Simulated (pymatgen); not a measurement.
# NaCrN₂H₈F₆ seen with X-rays and with neutrons

NaCrN₂H₈F₆ (space group Fm3̄m, No. 225), with a = 8.636 Å (computed by DFT). The two patterns below are simulations from the same structure, for Mo Kα₁ radiation (0.7093 Å) and neutrons of 2.41 Å (without magnetic scattering). The axis Q = 4π sin θ/λ doesn’t depend on the wavelength, so lines of the same planes stand at the same place.

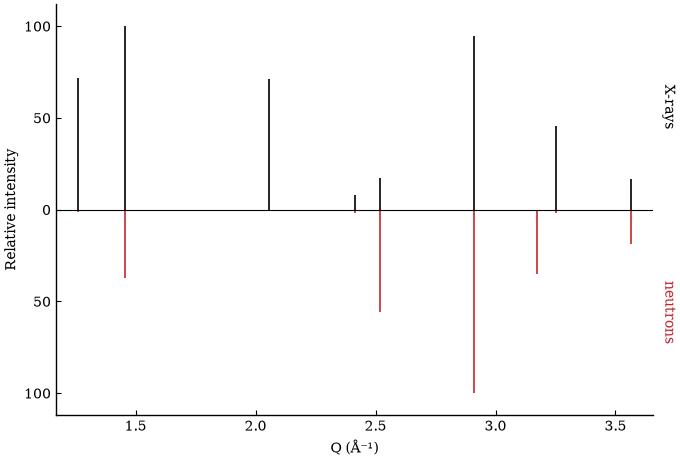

In the range that both cover, (200) (d = 4.318 Å) is the strongest line with X-rays and (400) (d = 2.159 Å) with neutrons. (222) goes from 17 % with X-rays to 56 % with neutrons. (111) goes from 72 % with X-rays to 2 % with neutrons. X-rays scatter from electrons, so Cr with 24 of them outweighs H with 1, and the atoms' scattering falls off towards high Q. Neutrons scatter from nuclei, without such a fall-off, and with scattering lengths that have nothing to do with the number of electrons: 3.6 fm for Cr, 3.6 fm for Na, 5.7 fm for F, 9.4 fm for N and −3.7 fm for H. The negative sign of H means a phase opposite to that of the other nuclei. The X-ray pattern was computed with B factors of 1.1 to 2.3 Å², the neutron pattern with B factors of 0.5 to 0.8 Å². Both patterns are scaled to their strongest line in the range shown; lines under about 1 % are missing. The structure is taken as given: this run doesn't tell whether it is the form that the compound takes at room conditions.

What the underlying runs cost (pymatgen, NaCrH8N2F6), all on 1 thread of Arm Neoverse V2, shared host:

| run | wall time |
| --- | --- |
| X-ray powder pattern | 1.7 s |
| neutron powder pattern | 1.7 s |
